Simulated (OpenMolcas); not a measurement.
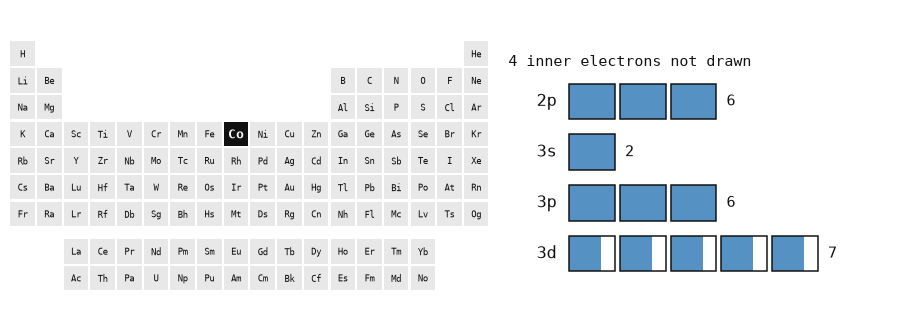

Fig. 1: Left, the place of cobalt in the periodic table; right, the outer shells of the leading configuration of the lowest level: a box for each of the 2l + 1 orbitals, shaded by the share of the shell that is filled, with the electron count at the right.

**Multiconfigurational calculation for Co²⁺ (part 1 of 2)**

System: Co²⁺, among 4 point charges of −1.5 e at 1.95 Å, square (D4h), whose field is part of the energies.
Method: state-averaged CASSCF, active space 7 electrons in the shell 3d, basis ANO-RCC-VTZP, DKH2 scalar Hamiltonian, spin-orbit coupling by RASSI with atomic mean-field integrals (OpenMolcas).

### The input
```
&GATEWAY
Coord
1

Co 0.0 0.0 0.0
Basis=ANO-RCC-VTZP
Group=XYZ
NoMove
AngMom=0.0 0.0 0.0
AMFI
XField
2 Angstrom 0
1.950000 0.000000 0.000000 -1.500000
0.000000 1.950000 0.000000 -1.500000
&SEWARD
&RASSCF
FileOrb=start.orb
Symmetry=1
Spin=4
nActEl=7 0 0
Inactive=3 6
Ras2=5 0
CIRoot=10 10 1
SDav=10
CIMx=300
Iter=120 100
PrWF=0.3
OrbListing=Nothing
MaxOrb=0
>>> COPY $Project.JobIph JOB001
&RASSCF
FileOrb=start.orb
Symmetry=1
Spin=2
nActEl=7 0 0
Inactive=3 6
Ras2=5 0
CIRoot=40 40 1
SDav=40
CIMx=300
Iter=120 100
PrWF=0.3
OrbListing=Nothing
MaxOrb=0
>>> COPY $Project.JobIph JOB002
&RASSI
NrOfJobIphs=2 10 40
1 2 3 4 5 6 7 8 9 10
1 2 3 4 5 6 7 8 9 10 11 12 13 14 15 16 17 18 19 20 21 22 23 24 25 26 27
28 29 30 31 32 33 34 35 36 37 38 39 40
IphNames
JOB001
JOB002
EJob
SpinOrbit
DIPRint=1.0
SOCoupling=1000.0
Subsets=2
Property=9
'ANGMOM' 1 'ANGMOM' 2 'ANGMOM' 3 'MLTPL  1' 1 'MLTPL  1' 2 'MLTPL  1' 3
'AMFI' 1 'AMFI' 2 'AMFI' 3
SOProperty=3
'ANGMOM' 1 'ANGMOM' 2 'ANGMOM' 3
```

The file start.orb holds starting orbitals from an earlier step. A driver script formed the levels outside the program, from RASSI's spin-orbit matrix and the active-space energies, averaged over the components of each term or state.

Run as:
```bash
OMP_NUM_THREADS=1 MOLCAS_MEM=1689 MOLCAS_PROJECT=a pymolcas a.inp > a.log  # once for each step of the input, in one work folder
```

### Log (extracts)
```
--- SEWARD ---
Basis set label: CO.ANO-RCC...6S5P3D2F1G.

      Electronic valence basis set:
      ------------------
      Associated Effective Charge  27.000000 au
      Associated Actual Charge     27.000000 au
      Nuclear Model: Point charge

      Shell  nPrim  nBasis  Cartesian Spherical Contaminant
         s      21       6        X
         p      15       5        X
         d      10       3                 X
         f       6       2                 X
         g       4       1                 X
                  Relativistic Douglas-Kroll-Hess integrals:
                    - DKH order of Hamiltonian: 2
                    - DKH order of Properties : 0
                  Atomic mean-field integrals
--- RASSCF ---
Wave function specifications:
      -----------------------------

      Number of closed shell electrons          18
      Number of electrons in active shells       7
      Max number of holes in RAS1 space          0
      Max nr of electrons in RAS3 space          0
      Number of inactive orbitals                9
      Number of active orbitals                  5
      Number of secondary orbitals              45
      Spin quantum number                      1.5
      State symmetry                             1
Orbital specifications:
      -----------------------

      Symmetry species                           1   2
                                                ag  au
      Frozen orbitals                            0   0
      Inactive orbitals                          3   6
      Active orbitals                            5   0
      RAS1 orbitals                              0   0
      RAS2 orbitals                              5   0
      RAS3 orbitals                              0   0
      Secondary orbitals                        22  23
      Deleted orbitals                           0   0
      Number of basis functions                 30  29
      Number of CSFs                            10
      Number of root(s) required                10
      Iter CI   SX   CI       RASSCF       Energy    max ROT     max BLB   max BLB  Level Ln srch  Step   QN
          iter iter root      energy       change     param      element    value   shift minimum  type update
 Nr of preliminary CI iterations:   1
      Total energies have been shifted. Add                -1000.00 au
        1   1   11    0  -394.18529105    0.00E+00   9.83E-02    8  16 1  2.91E-01*  0.23   0.00    SX    NO
        2   1   12    0  -394.23096016   -4.57E-02* -4.55E-02    6  12 2  2.02E-01*  0.47   0.00    SX    NO
        3   1   10    0  -394.24887553   -1.79E-02*  2.87E-02    5  11 2 -1.11E-01*  0.30   0.00    SX    NO
        4   1   11    0  -394.25436185   -5.49E-03* -2.15E-02    6  12 2  7.70E-02*  0.40   0.00    SX    NO
        5   1   10    0  -394.25717579   -2.81E-03* -7.47E-03    4  10 2 -5.27E-02*  0.33   0.62    QN   YES
        6   1    9    0  -394.25918926   -2.01E-03*  5.93E-03    6   9 1 -6.21E-03*  0.36   1.05    QN   YES
        7   1    9    0  -394.25926797   -7.87E-05*  6.41E-03    6   9 1 -3.57E-03*  0.36   2.10    LS   YES
        8   1    9    0  -394.25929753   -2.96E-05* -1.28E-03    5  11 2  2.89E-03*  0.36   1.01    QN   YES
        9   1    8    0  -394.25930410   -6.57E-06*  3.92E-04    4  10 2  4.03E-04*  0.36   1.17    QN   YES
       10   1    7    0  -394.25930439   -2.82E-07* -3.09E-04    6  10 1 -9.00E-05   0.36   1.28    QN   YES
       11   1    7    0  -394.25930444   -5.77E-08*  2.02E-04    6  12 2 -7.10E-05   0.36   1.48    QN   YES
       12   1    6    0  -394.25930446   -1.48E-08* -3.88E-05    8  16 1  2.83E-05   0.36   1.19    QN   YES
       13   1    5    0  -394.25930446   -1.29E-09  -4.92E-06    7  15 1 -7.79E-06   0.36   1.28    QN   YES
      Convergence after 13 iterations
       14   1    5    0  -394.25930446   -1.37E-10  -4.92E-06    5  13 1 -2.07E-06   0.36   1.28    QN   YES
      Natural orbitals and occupation numbers for root  1
      sym 1:   1.054669   1.945331   1.000000   1.945331   1.054669
      Natural orbitals and occupation numbers for root  2
      sym 1:   1.185901   1.185901   1.814099   1.814099   1.000000
      Natural orbitals and occupation numbers for root  3
      sym 1:   1.000000   1.814099   1.814099   1.185901   1.185901
::    RASSCF root number  1 Total energy:  -1394.30233150
::    RASSCF root number  2 Total energy:  -1394.30222055
::    RASSCF root number  3 Total energy:  -1394.30222055
::    RASSCF root number  4 Total energy:  -1394.29370371
::    RASSCF root number  5 Total energy:  -1394.27617784
::    RASSCF root number  6 Total energy:  -1394.27123207
::    RASSCF root number  7 Total energy:  -1394.27123207
::    RASSCF root number  8 Total energy:  -1394.21064402
::    RASSCF root number  9 Total energy:  -1394.21064402
::    RASSCF root number 10 Total energy:  -1394.15263828
--- RASSCF ---
Wave function specifications:
      -----------------------------

      Number of closed shell electrons          18
      Number of electrons in active shells       7
      Max number of holes in RAS1 space          0
      Max nr of electrons in RAS3 space          0
      Number of inactive orbitals                9
      Number of active orbitals                  5
      Number of secondary orbitals              45
      Spin quantum number                      0.5
      State symmetry                             1
Orbital specifications:
      -----------------------

      Symmetry species                           1   2
                                                ag  au
      Frozen orbitals                            0   0
      Inactive orbitals                          3   6
      Active orbitals                            5   0
      RAS1 orbitals                              0   0
      RAS2 orbitals                              5   0
      RAS3 orbitals                              0   0
      Secondary orbitals                        22  23
      Deleted orbitals                           0   0
      Number of basis functions                 30  29
      Number of CSFs                            40
      Number of root(s) required                40
      Iter CI   SX   CI       RASSCF       Energy    max ROT     max BLB   max BLB  Level Ln srch  Step   QN
          iter iter root      energy       change     param      element    value   shift minimum  type update
 Nr of preliminary CI iterations:   1
      Total energies have been shifted. Add                -1000.00 au
        1   1   11    0  -394.13841556    0.00E+00   5.29E-03    6  14 1 -1.28E-02*  0.35   0.00    SX    NO
        2   1   10    0  -394.13868217   -2.67E-04* -2.57E-03    4  12 2 -1.51E-02*  0.33   0.00    SX    NO
        3   1   10    0  -394.13874157   -5.94E-05* -2.28E-03    4  12 2  7.29E-03*  0.34   0.00    SX    NO
        4   1    9    0  -394.13876787   -2.63E-05* -1.42E-03    4  12 2 -6.09E-03*  0.33   0.00    SX    NO
        5   1   10    0  -394.13878070   -1.28E-05* -5.87E-04    4  12 2  4.13E-03*  0.34   0.58    LS   YES
        6   1    8    0  -394.13879374   -1.30E-05* -3.22E-04    6   9 1 -3.07E-04*  0.34   1.00    QN   YES
        7   1    7    0  -394.13879402   -2.87E-07* -4.82E-04    6   9 1 -1.80E-04*  0.34   2.50    LS   YES
        8   1    7    0  -394.13879420   -1.75E-07* -1.65E-04    4  12 2  8.81E-05   0.34   1.07    QN   YES
        9   1    7    0  -394.13879423   -2.84E-08* -1.50E-04    4  12 2  3.85E-05   0.34   1.79    QN   YES
       10   1    6    0  -394.13879424   -9.76E-09   3.07E-05    6   9 1  1.34E-05   0.34   1.11    QN   YES
      Convergence after 10 iterations
       11   1    6    0  -394.13879424   -8.24E-10   3.07E-05    4  12 2 -6.95E-06   0.34   1.11    QN   YES
      Natural orbitals and occupation numbers for root  1
      sym 1:   0.398276   1.861128   1.861128   1.119668   1.759799
      Natural orbitals and occupation numbers for root  2
      sym 1:   0.304407   1.108991   1.960015   1.851078   1.775508
      Natural orbitals and occupation numbers for root  3
      sym 1:   0.304407   1.851078   1.775508   1.108991   1.960015
::    RASSCF root number  1 Total energy:  -1394.22218952
::    RASSCF root number  2 Total energy:  -1394.22060552
::    RASSCF root number  3 Total energy:  -1394.22060552
::    RASSCF root number  4 Total energy:  -1394.21653482
::    RASSCF root number  5 Total energy:  -1394.21318822
::    RASSCF root number  6 Total energy:  -1394.21281080
::    RASSCF root number  7 Total energy:  -1394.21281080
::    RASSCF root number  8 Total energy:  -1394.20351989
::    RASSCF root number  9 Total energy:  -1394.19986640
::    RASSCF root number 10 Total energy:  -1394.19708737
::    RASSCF root number 11 Total energy:  -1394.19708737
::    RASSCF root number 12 Total energy:  -1394.19310188
::    RASSCF root number 13 Total energy:  -1394.19310188
::    RASSCF root number 14 Total energy:  -1394.18979608
::    RASSCF root number 15 Total energy:  -1394.18269191
::    RASSCF root number 16 Total energy:  -1394.17922939
::    RASSCF root number 17 Total energy:  -1394.17312248
::    RASSCF root number 18 Total energy:  -1394.17003825
::    RASSCF root number 19 Total energy:  -1394.16967034
::    RASSCF root number 20 Total energy:  -1394.16967033
::    RASSCF root number 21 Total energy:  -1394.16839642
::    RASSCF root number 22 Total energy:  -1394.15643288
::    RASSCF root number 23 Total energy:  -1394.15556052
::    RASSCF root number 24 Total energy:  -1394.15472773
::    RASSCF root number 25 Total energy:  -1394.15472773
::    RASSCF root number 26 Total energy:  -1394.14815353
::    RASSCF root number 27 Total energy:  -1394.14808032
::    RASSCF root number 28 Total energy:  -1394.14808032
::    RASSCF root number 29 Total energy:  -1394.09548418
::    RASSCF root number 30 Total energy:  -1394.09548418
```

(Continued in part 2.) Outcome of the run: converged.

Timing: the OpenMolcas run behind this took 18 s on one thread of Intel Xeon Platinum 8488C (Sapphire Rapids). The host was shared with other jobs, which can slow a run.
